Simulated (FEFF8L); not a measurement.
# Fine structure above the L₃ edge of Pt at several temperatures

Pt, cubic, space group Fm3̄m (No. 225), a = 3.922 Å. The EXAFS of the Pt atoms was computed with FEFF from the structure: scattering paths within 5.7 Å, amplitude factor 1. Left: the oscillations, weighted by k². Right: the size of their Fourier transform over k from 3 to 14.5 1/Å. The nearest neighbours are 12 Pt at 2.77 Å, six Pt at 3.92 Å and 24 Pt at 4.80 Å.

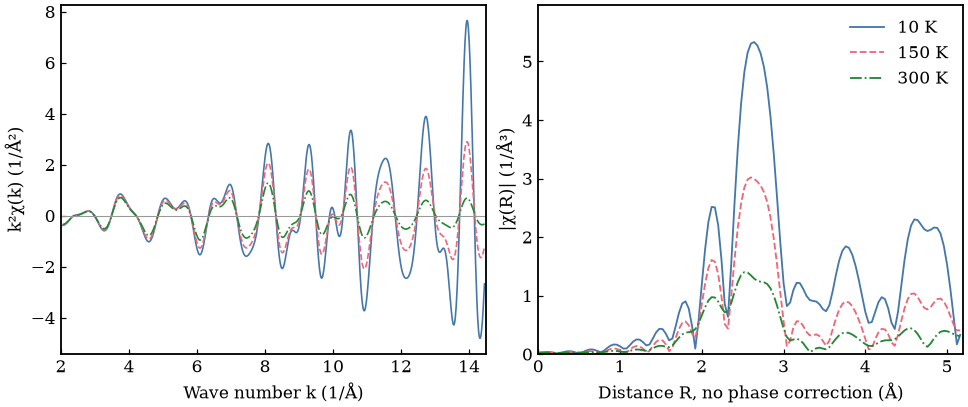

From 10 to 300 K the oscillations between 8 and 12 1/Å shrink to 32 % of their size, and the transform's peak at 2.63 Å, the highest at 10 K, to 26 %. The thermal motion of the atoms smears the distances, which damps the signal more the larger k is. Its size comes from a correlated Debye model with an assumed Debye temperature of 200 K, not from measured or computed vibrations. One Debye temperature serves for all pairs, so stiff bonds are damped too much and soft ones too little. One structure serves for all temperatures, so expansion and phase changes aren't included.

Measured cost of the runs behind these results (FEFF8L, Pt, core hole full), all on 1 thread of Arm Neoverse N1, shared host:

| run | runs | wall time |
| --- | --- | --- |
| EXAFS paths | 1 | 10 s |
| EXAFS from stored paths | 2 | 0.09 to 0.1 s each |

Each time is that of one step. Some steps read the files of earlier runs, which need not all be listed here.
